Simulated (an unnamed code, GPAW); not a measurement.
**Accuracy in the optics of H2PdS2 (model structure)**

Aim: to see which settings the spectrum of H2PdS2 (model structure) depends on. The cell was made here by substitution or stacking, whether or not such a phase is known. It was built so: All Ni replaced by Pd and O replaced by S in the P-3m1 structure of NiH2O2. The cell is first relaxed with the unnamed code.

Calculated with GPAW 26.7.0; DFT, revPBE, plane-wave PAW (GPAW data sets), scalar-relativistic, RPA, optical limit.

### 1. Starting point

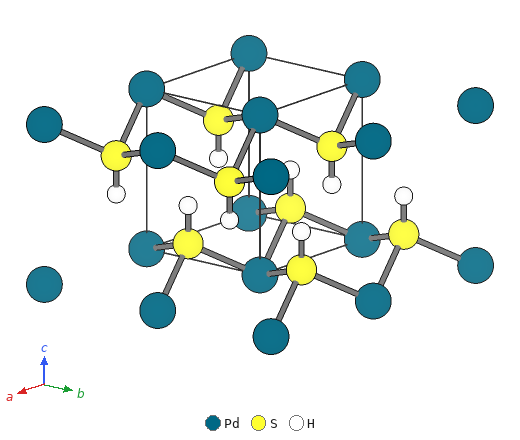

The cell as given, from a free direction (palladium blue, sulfur yellow, hydrogen white). 2×2×1 cells are drawn. Bonds to atoms that aren't drawn are left out. Some periodic images of atoms are drawn too.

Coordinates:

```cif
data_structure
_symmetry_space_group_name_H-M 'P 1'
_symmetry_Int_Tables_number 1
_cell_length_a 3.9498
_cell_length_b 3.9498
_cell_length_c 5.8183
_cell_angle_alpha 90.000
_cell_angle_beta 90.000
_cell_angle_gamma 120.000
_cell_volume 78.61
loop_
_atom_site_label
_atom_site_type_symbol
_atom_site_fract_x
_atom_site_fract_y
_atom_site_fract_z
_atom_site_occupancy
Pd1 Pd 0.00000 0.00000 0.00000 1
S2 S 0.66667 0.33333 0.78470 1
S3 S 0.33333 0.66667 0.21530 1
H4 H 0.66667 0.33333 0.54630 1
H5 H 0.33333 0.66667 0.45370 1
```

### 2. Relaxation

Spectra hang on bond lengths, so the cell is first brought to its minimum.

This step: DFT, revPBE, plane-wave PAW, default files, scalar-relativistic, relaxation (unnamed code).

Contents of input.yaml:

```yaml
crystal:
  lattice:
    - [3.9497973579, 0.0, 0.0]
    - [-1.974898679, 3.4206248518, 0.0]
    - [0.0, 0.0, 5.81833396]
  atoms:
    - { symbol: Pd, position: [0.0, 0.0, 0.0] }
    - { symbol: S, position: [0.6666666667, 0.3333333333, 0.7847] }
    - { symbol: S, position: [0.3333333333, 0.6666666667, 0.2153] }
    - { symbol: H, position: [0.6666666667, 0.3333333333, 0.5463] }
    - { symbol: H, position: [0.3333333333, 0.6666666667, 0.4537] }
kpoints:
  mp_grid: { grid: [7, 7, 4] }
scf:
  occupations: { method: fermi_dirac, width: 0.05 }
hamiltonian:
  xc: revpbe
output:
  forces: true
  stress: true
relax:
  f_tol: 0.02
  max_steps: 50
  cell: {}
```

Started as:

```sh
> dft run input.yaml --threads 1 --pin off --max-ram 4096MiB --backend cpu --events-out ev --progress --plain --runs-dir out
```

Numbers of over 12 decimals in the logs are rounded to 6 here.

What it wrote:

```text
Engine: dft, aarch64-unknown-linux-gnu
Pseudopotentials: kind: paw
Pseudopotential: Pd, paw, valence charge 18, recommended cutoff 420 eV (normal), Pd.paw
Pseudopotential: S, paw, valence charge 6, recommended cutoff 420 eV (normal), S.paw
Pseudopotential: H, paw, valence charge 1, recommended cutoff 420 eV (normal), H.paw
Functional definition: revPBE
  parameter kappa = 1.245
[...]
cell:  # Å, volume = 106.8388 Å³
    - [3.997806, 2.921841463378417e-11, 0]
    - [-1.998903, 3.462202, 0]
    - [0, 0, 7.718889]
  atoms:
    - { symbol: Pd, position: [0, 0, 0] }
    - { symbol: S, position: [0.666667, 0.333333, 0.856660] }
    - { symbol: S, position: [0.333333, 0.666667, 0.143340] }
    - { symbol: H, position: [0.666667, 0.333333, 0.679126] }
    - { symbol: H, position: [0.333333, 0.666667, 0.320874] }
[key lines of the parts left out:]
SCF converged after 7 iterations
Free energy (F): -8819.603629 eV
Fermi energy:    3.861163 eV
P = ⅓ Tr σ = -0.0197 GPa (-0.197 kbar)
```

The job ended after 93 s (1 thread of Arm Neoverse N1, shared host; peak memory 0.38 GiB).

Step by step:

```
step  energy less that of the first step (eV)  largest force component (eV/Å)  pressure (GPa)  volume (Å³)
   1                                   0.0000                          0.5558           -2.12        78.61
   2                                  -0.1497                          0.4754            0.83        80.73
   3                                  -0.1807                          0.0966            0.14        83.38
   4                                  -0.1976                          0.2531            0.23        87.16
   5                                  -0.2051                          0.1818            0.03        90.74
   6                                  -0.2062                          0.0554           -0.18        90.94
   7                                  -0.2063                          0.0006           -0.02        91.04
  8*                                  -0.2175                          0.0039            0.15        91.04
   9                                  -0.2212                          0.0144            0.19        93.18
  10                                  -0.2243                          0.0812            0.23        96.91
  11                                  -0.2247                          0.0047            0.05        97.63
  12                                  -0.2231                          0.0542            0.13       101.14
  13                                  -0.2239                          0.0020           -0.02       100.51
  14                                  -0.2243                          0.0037            0.00       100.02
 15*                                  -0.2293                          0.0046            0.02       100.02
  16                                  -0.2297                          0.0057            0.02       101.49
  17                                  -0.2292                          0.0641            0.15       105.35
  18                                  -0.2292                          0.0087            0.05       106.21
  19                                  -0.2288                          0.0079            0.02       107.06
  20                                  -0.2289                          0.0035           -0.01       106.84
 21*                                  -0.2314                          0.0036           -0.02       106.84
```

Relaxation steps marked * repeat the geometry before them on a plane-wave basis chosen anew for their cell, so energy and pressure can jump there.

Forces are held to the 12 operations that the run works with; a distortion that breaks them can't arise in this run.

```csv
cell as run,before,after,change
a (Å),3.950,3.998,+1.2 %
b (Å),3.950,3.998,+1.2 %
c (Å),5.818,7.719,+32.7 %
volume (Å³/atom),15.72,21.37,+35.9 %
```

The atoms that moved most (Å, as changes of fractional coordinates times the final cell):

| atom | dx | dy | dz | length |
| --- | --- | --- | --- | --- |
| H5 | 0.000 | 0.000 | -1.025 | 1.025 |
| H4 | 0.000 | 0.000 | 1.025 | 1.025 |
| S2 | 0.000 | 0.000 | 0.555 | 0.555 |
| S3 | 0.000 | 0.000 | -0.555 | 0.555 |

Final coordinates:

```xyz
5
Lattice="3.9978 0.0000 0.0000 -1.9989 3.4622 0.0000 0.0000 0.0000 7.7189" Properties=species:S:1:pos:R:3 pbc="T T T"
Pd    0.0000    0.0000    0.0000
S     1.9989    1.1541    6.6125
S     0.0000    2.3081    1.1064
H     1.9989    1.1541    5.2421
H     0.0000    2.3081    2.4768
```

The relaxation ends with a largest force component of 0.0036 eV/Å and a pressure of -0.02 GPa.

### 3. Ground state

First the ground state: is it a metal or has it a gap?

This step: DFT, revPBE, plane-wave PAW (GPAW data sets), scalar-relativistic, ground state (GPAW 26.7.0).

Contents of gs.py:

```python
from ase import Atoms
from ase.dft.bandgap import bandgap
from gpaw import GPAW, PW, FermiDirac

atoms = Atoms(['Pd', 'S', 'S', 'H', 'H'],
              cell=[[3.997806430270, 0.000000000029, 0.000000000000],
                    [-1.998903215160, 3.462201928012, 0.000000000000],
                    [0.000000000000, 0.000000000000, 7.718889213300]],
              scaled_positions=[[1.000000000000, 0.000000000000, 0.000000000000],
                                [0.666666666667, 0.333333333333, 0.856659903100],
                                [0.333333333333, 0.666666666667, 0.143340096900],
                                [0.666666666667, 0.333333333333, 0.679125949500],
                                [0.333333333333, 0.666666666667, 0.320874050500]],
              pbc=[True, True, True])
atoms.calc = GPAW(mode=PW(500), xc='revPBE', kpts={'size': (7, 7, 3), 'gamma': True},
                  occupations=FermiDirac(0.05), maxiter=150, txt='gs.txt')
print('energy (eV)', atoms.get_potential_energy())
print('Fermi level (eV)', atoms.calc.get_fermi_level())
print('valence electrons', atoms.calc.get_number_of_electrons())
print('gap (eV)', bandgap(atoms.calc, output=None)[0])
print('direct gap (eV)', bandgap(atoms.calc, direct=True, output=None)[0])
atoms.calc.write('gs.gpw')
```

Started as:

```sh
> OMP_NUM_THREADS=1 python gs.py
```

What it wrote:

```text
__  _  _
 | _ |_)|_||  |
 |__||  | ||/\| - 26.7.0

Versions:
  Python: 3.12.14
  ASE:    3.29.0
  Numpy:  2.5.5
  Scipy:  1.18.1
  Libxc:  7.0.0

Input parameters:
  mode=PW(ecut=500.0),
  kpts=MonkhorstPack(size=(7, 7, 3), gamma=True),
  maxiter=150,
  occupations=Occupations(name='fermi-dirac', width=0.05, fixmagmom=False),
  xc=XC(name='revPBE')

Diagonalizing LCAO Hamiltonian
Converting LCAO to pw mode

[...]
| band index |      eig [eV] | occ [0-2] |
|          0 |       -48.196 |     2.000 |
|        ... |               |           |
|          6 |        -2.965 |     2.000 |
|          7 |        -2.965 |     2.000 |
[...]
|         20 |         8.966 |     0.000 |
|         21 |         9.608 |     0.000 |

No gap
No difference between direct/indirect transitions

--- standard output ---
energy (eV) -17.809613
Fermi level (eV) 2.159586
valence electrons 30.0
gap (eV) 0.0
direct gap (eV) 0.0
[key lines of the parts left out:]
Converged in 11 steps
Free energy:     -17.815383
dipole moment: (17.649612, -10.190008, -22.718357)  # |e|*Ang
```

Numbers from this step:

| Property | Result |
| --- | --- |
| energy | -17.81 eV |
| Fermi energy | 2.160 eV |
| electrons | 30 |

There are states at the Fermi level within the smearing, so the occupations stay smeared and the carriers get a Drude term.

### 4. Bands for the response

At the fixed density, many empty bands are solved on the mesh of the response, since the spectrum sums over them.

This step: DFT, revPBE, plane-wave PAW (GPAW data sets), scalar-relativistic, bands at fixed density (GPAW 26.7.0).

Contents of nscf.py:

```python
from ase.dft.bandgap import bandgap
from gpaw import GPAW, FermiDirac

calc = GPAW('gs.gpw').fixed_density(kpts={'size': (12, 12, 6), 'gamma': True}, nbands=57, convergence={'bands': 51},
                                    occupations=FermiDirac(0.05), txt='nscf.txt')
print('gap (eV)', bandgap(calc, output=None)[0])
print('direct gap (eV)', bandgap(calc, direct=True, output=None)[0])
print('top band over the Fermi level (eV)', min(calc.get_eigenvalues(kpt=k)[50] for k in range(len(calc.get_ibz_k_points()))) - calc.get_fermi_level())
calc.write('full.gpw', mode='all')
```

Started as:

```sh
> OMP_NUM_THREADS=1 python nscf.py
```

What it wrote:

```text
Diagonalizing LCAO Hamiltonian
Converting LCAO to pw mode
convergence criteria:
- Maximum integral of absolute [eigenst]ate change: 4e-08 eV^2 / valence electron
maximum number of iterations: 150

SCF iterations
|iter     |      energy | eigst |  dens |
|iter:   1||             | +3.51 |       |
|iter:   2||             | +2.21 |       |
|iter:   3||             | +1.29 |       |
[...]
|iter:  21||             | -7.26 |       |
|iter:  22||             | -7.35 |       |
|iter:  23||             | -7.47c|       |
SCF steps: 23
  __  _  _
 | _ |_)|_||  |
 |__||  | ||/\| - 26.7.0

Versions:
  Python: 3.12.14
  ASE:    3.29.0
  Numpy:  2.5.5
  Scipy:  1.18.1
  Libxc:  7.0.0

Input parameters:
  mode=PW(ecut=500.0),
  convergence={'bands': 51},
  gpts=array([21, 21, 40]),
  kpts=MonkhorstPack(size=(12, 12, 6), gamma=True),
  maxiter=150,
  nbands=57,
  occupations=Occupations(name='fermi-dirac', width=0.05, fixmagmom=False),
  parallel={},
  xc=XC(name='revPBE')

--- standard output ---
gap (eV) 0.0
direct gap (eV) 0.0
top band over the Fermi level (eV) 23.706324
```

### 5. Dielectric function, RPA

Local fields let the induced charge screen the field inside the cell, which as a rule lowers ε, most along directions where the density is uneven.

This step: DFT, revPBE, plane-wave PAW (GPAW data sets), scalar-relativistic, RPA, optical limit (GPAW 26.7.0).

Contents of df.py:

```python
from gpaw.response.df import DielectricFunction

df = DielectricFunction('full.gpw', frequencies={'type': 'nonlinear', 'domega0': 0.03, 'omega2': 8},
                        ecut=50,
                        eta=0.05,
                        nbands=51,
                        rate=0.05,
                        txt='df.txt')
for direction in ['x', 'z']:
    df.get_dielectric_function(xc='RPA', direction=direction, filename=f'df_{direction}.csv')
```

Started as:

```sh
> OMP_NUM_THREADS=1 python df.py
```

What it wrote:

```text
Using integrator: PointIntegrator
NonLinearFrequencyDescriptor(from 0.000 to 76.487 eV, 515 points)
Nonperiodic BCs:  [False False False]
Using integrator: PointIntegrator
NonLinearFrequencyDescriptor(from 0.000 to 76.487 eV, 515 points)
Nonperiodic BCs:  [False False False]
Using integrator: PointIntegrator

Calculating chi0 body with:
    Ground state adapter containing:
    Number of spins: 1
    Number of kpoints: 864
    Number of irreducible kpoints: 100
    Number of completely occupied states: 14
    Number of partially occupied states: 16

[...]
Integral kind: spectral function wings

Calculating drude chi0 with:
    Number of frequency points:515
    Plasma frequency decay rate: 0.05 eV

    Ground state adapter containing:
    Number of spins: 1
    Number of kpoints: 864
    Number of irreducible kpoints: 100
    Number of completely occupied states: 14
    Number of partially occupied states: 16

Symmetries of q_c:
    Direct symmetries (Uq -> q): 12
    Indirect symmetries (TUq -> q): 0
In total 12 allowed symmetries.

100 groups of equivalent kpoints. 88.425926% reduction.

Integral kind: intraband
Plasma frequency:
[[3.39-0.j 0.  +0.j 0.  -0.j]
 [0.  +0.j 3.39-0.j 0.  -0.j]
 [0.  -0.j 0.  +0.j 0.3 +0.j]]
```

The Im ε has structure finer than the step of the table below, so its rows give means over 1 eV, whole bins alone (the curve runs from 0.305 to 19.9 eV). Peaks (eV: height): E ∥ x 2.3: 6.71; E ∥ z 4.6: 2.23, 9.3: 2.08, 10.2: 1.84, 11.2: 1.69, 12.2: 2.06, 13.1: 2.27, 14.7: 2.70.

Sum at mesh points, not converged in k. Table of Im ε by photon energy; means over each step:

```csv
photon energy (eV),E ∥ x,E ∥ z
1,7.92,0.137
2,3.16,0.0871
3,2.43,0.542
4,2.01,1.04
5,0.989,0.992
6,1.64,0.488
7,3.36,1.18
8,2.83,0.807
9,1.81,1.74
10,1.76,1.61
11,1.51,1.47
12,1.40,1.64
13,1.04,1.97
14,0.948,1.91
15,0.873,2.00
16,0.741,1.29
17,0.634,0.858
18,0.600,0.720
19,0.529,0.650
```

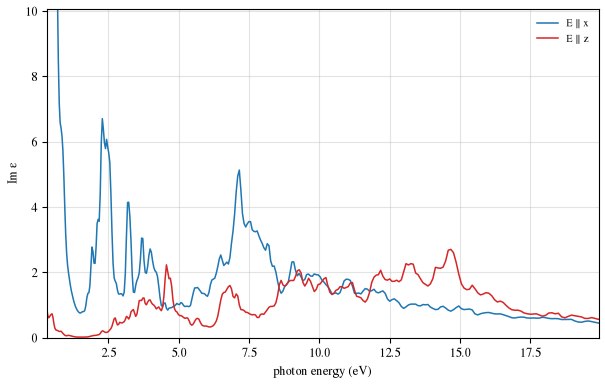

Im ε against photon energy.

### 6. Tetrahedron sum

Another way to do the sum over the zone.

df.py, as its differences from that of step 5:

```diff
@@ -6,5 +6,6 @@
                         nbands=51,
+                        integrationmode='tetrahedron integration',
                         rate=0.05,
                         txt='df.txt')
-for direction in ['x', 'z']:
+for direction in ['x']:
     df.get_dielectric_function(xc='RPA', direction=direction, filename=f'df_{direction}.csv')
```

Started as:

```sh
> OMP_NUM_THREADS=1 python df.py
```

What it wrote:

```text
Using integrator: TetrahedronIntegrator
NonLinearFrequencyDescriptor(from 0.000 to 76.487 eV, 515 points)
Nonperiodic BCs:  [False False False]
Using integrator: TetrahedronIntegrator
NonLinearFrequencyDescriptor(from 0.000 to 76.487 eV, 515 points)
Nonperiodic BCs:  [False False False]
Using integrator: TetrahedronIntegrator

Calculating chi0 body with:
    Ground state adapter containing:
    Number of spins: 1
    Number of kpoints: 864
    Number of irreducible kpoints: 100
    Number of completely occupied states: 14
    Number of partially occupied states: 16

[...]
In total 12 allowed symmetries.

100 groups of equivalent kpoints. 88.425926% reduction.

Calculating drude chi0 with:
    Number of frequency points:515
    Plasma frequency decay rate: 0.05 eV

    Ground state adapter containing:
    Number of spins: 1
    Number of kpoints: 864
    Number of irreducible kpoints: 100
    Number of completely occupied states: 14
    Number of partially occupied states: 16

Symmetries of q_c:
    Direct symmetries (Uq -> q): 12
    Indirect symmetries (TUq -> q): 0
In total 12 allowed symmetries.

100 groups of equivalent kpoints. 88.425926% reduction.

Plasma frequency:
[[3.62+0.j 0.  -0.j 0.  -0.j]
 [0.  +0.j 3.62-0.j 0.  -0.j]
 [0.  +0.j 0.  +0.j 0.28+0.j]]
```

The tetrahedron sum gives smoother curves; where it departs from the point sum, at least one of the two isn't converged on this mesh.

The Im ε has structure finer than the step of the table below, so its rows give means over 1 eV, whole bins alone (the curve runs from 0.305 to 19.9 eV). Peaks (eV: height): base run 2.3: 6.71; tetrahedron sum 2.5: 8.87, 3.3: 3.36, 4.1: 3.30, 7.3: 4.57.

The runs together. Table of Im ε by photon energy; means over each step:

```csv
photon energy (eV),base run,tetrahedron sum
1,7.92,8.74
2,3.16,4.34
3,2.43,2.99
4,2.01,2.28
5,0.989,1.20
6,1.64,1.69
7,3.36,3.64
8,2.83,2.69
9,1.81,1.87
10,1.76,1.73
11,1.51,1.55
12,1.40,1.30
13,1.04,1.03
14,0.948,0.941
15,0.873,0.927
16,0.741,0.797
17,0.634,0.665
18,0.600,0.559
19,0.529,0.528
```

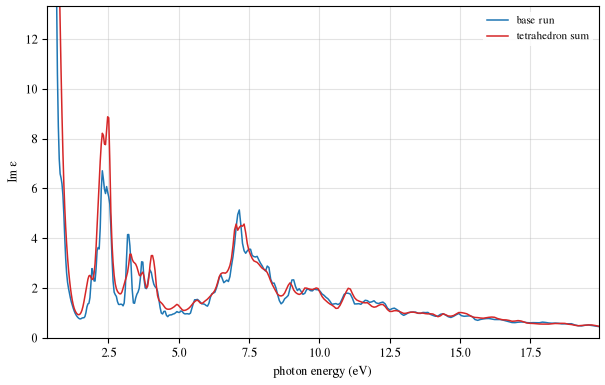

Im ε against photon energy.

### 7. One more variant

In this try the input is made faulty on purpose, to show what that does.

df.py, as its differences from that of step 6:

```diff
@@ -6,4 +6,4 @@
                         nbands=51,
-                        integrationmode='tetrahedron integration',
                         rate=0.05,
+                        intraband=False,
                         txt='df.txt')
```

Started as:

```sh
> OMP_NUM_THREADS=1 python df.py
```

What it wrote:

```text
Using integrator: PointIntegrator
NonLinearFrequencyDescriptor(from 0.000 to 76.487 eV, 515 points)
Nonperiodic BCs:  [False False False]
Using integrator: PointIntegrator
NonLinearFrequencyDescriptor(from 0.000 to 76.487 eV, 515 points)
Nonperiodic BCs:  [False False False]

Calculating chi0 body with:
    Ground state adapter containing:
    Number of spins: 1
    Number of kpoints: 864
    Number of irreducible kpoints: 100
    Number of completely occupied states: 14
    Number of partially occupied states: 16

    Linear response parametrization:
    q_c: [0.0, 0.0, 0.0]
    Number of frequency points: 515
    Planewave cutoff: 50.0
    Number of bands: 51
    Number of planewaves: 81
    Broadening (eta): 0.05

Integrating chi0 body.

Symmetries of q_c:
    Direct symmetries (Uq -> q): 12
    Indirect symmetries (TUq -> q): 0
In total 12 allowed symmetries.

100 groups of equivalent kpoints. 88.425926% reduction.

Integral kind: spectral function

Calculating chi0 optical extensions with:
    Ground state adapter containing:
    Number of spins: 1
    Number of kpoints: 864
    Number of irreducible kpoints: 100
    Number of completely occupied states: 14
    Number of partially occupied states: 16

    Linear response parametrization:
    Number of frequency points: 515
    Planewave cutoff: 50.0
    Number of bands: 51
    Number of planewaves: 81
    Broadening (eta): 0.05
Integrating chi0 head and wings.

Symmetries of q_c:
    Direct symmetries (Uq -> q): 12
    Indirect symmetries (TUq -> q): 0
In total 12 allowed symmetries.

100 groups of equivalent kpoints. 88.425926% reduction.

Integral kind: spectral function wings
```

The run finished. A setting was moved off its sound value on purpose, so it serves as a test and not as the result.

The fault put into the input: the carriers' term left out of a metal.

The base run's input doesn't have this fault.

The Im ε has structure finer than the step of the table below, so its rows give means over 1 eV, whole bins alone (the curve runs from 0.305 to 19.9 eV). Peaks (eV: height): sound run 2.3: 6.71; this run 2.3: 6.61.

The runs together. The Im ε by photon energy; means over each step:

| photon energy (eV) | sound run | this run |
| --- | --- | --- |
| 1 | 7.92 | 5.90 |
| 2 | 3.16 | 2.99 |
| 3 | 2.43 | 2.38 |
| 4 | 2.01 | 2.00 |
| 5 | 0.989 | 0.980 |
| 6 | 1.64 | 1.63 |
| 7 | 3.36 | 3.35 |
| 8 | 2.83 | 2.83 |
| 9 | 1.81 | 1.81 |
| 10 | 1.76 | 1.76 |
| 11 | 1.51 | 1.51 |
| 12 | 1.40 | 1.40 |
| 13 | 1.04 | 1.04 |
| 14 | 0.948 | 0.947 |
| 15 | 0.873 | 0.873 |
| 16 | 0.741 | 0.741 |
| 17 | 0.634 | 0.634 |
| 18 | 0.600 | 0.599 |
| 19 | 0.529 | 0.529 |

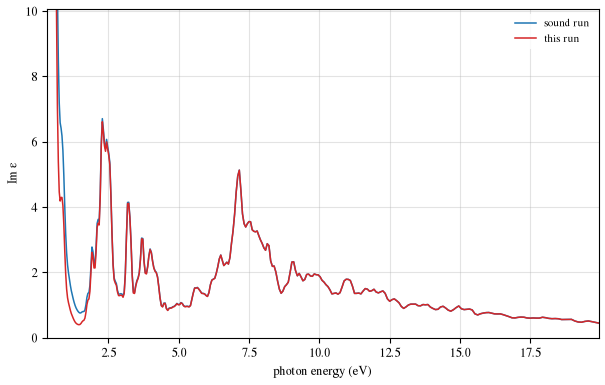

Im ε, plotted against photon energy.

(Part 1 of 2 ends here.)

[Machine, clock and banner lines and Python warnings are left out of the logs.]

[Logs are printed without paths, hosts, clocks, repeated set-up lines and the standing remarks that a program may print on its own settings, such as how far it seeks lower states.]

[Hosts, paths, dates, database ids (printed as entryN), source tags and the programs' standing remarks are cut or masked in the printed files.]
